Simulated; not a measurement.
# How BAs expands on heating

BAs, cubic, space group F4̄3m (No. 216), with a = 4.732 Å. Computed with LDA phonons from the program in the quasi-harmonic approximation.

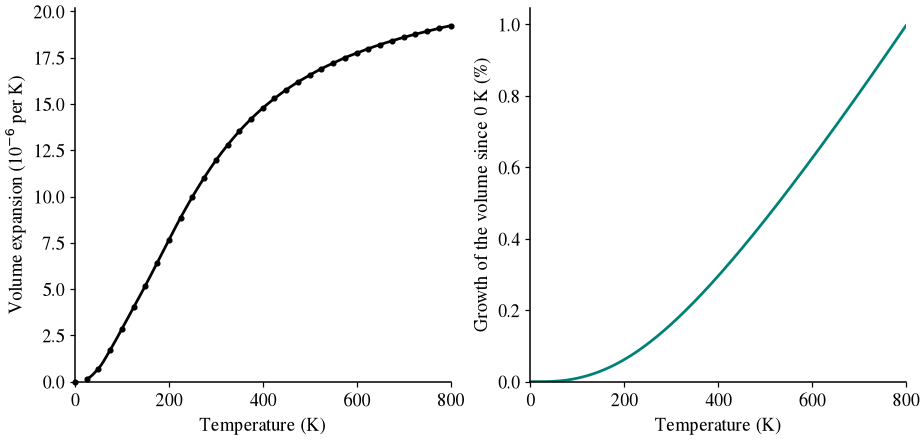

At 300 K the volume grows by 11.9 × 10⁻⁶ per kelvin, which is 4.0 × 10⁻⁶ for a length. From 0 to 800 K the volume grows by 1.00 % in all. These are quasi-harmonic values: phonons at several volumes, no other anharmonic effects.

The run (DFPT phonons, LDA, BAs, 2 atoms, k-mesh 12×12×12, cutoff 420 eV, q-mesh 4×4×4) took 1.7 min on 4 threads of Arm Neoverse V2, shared host.
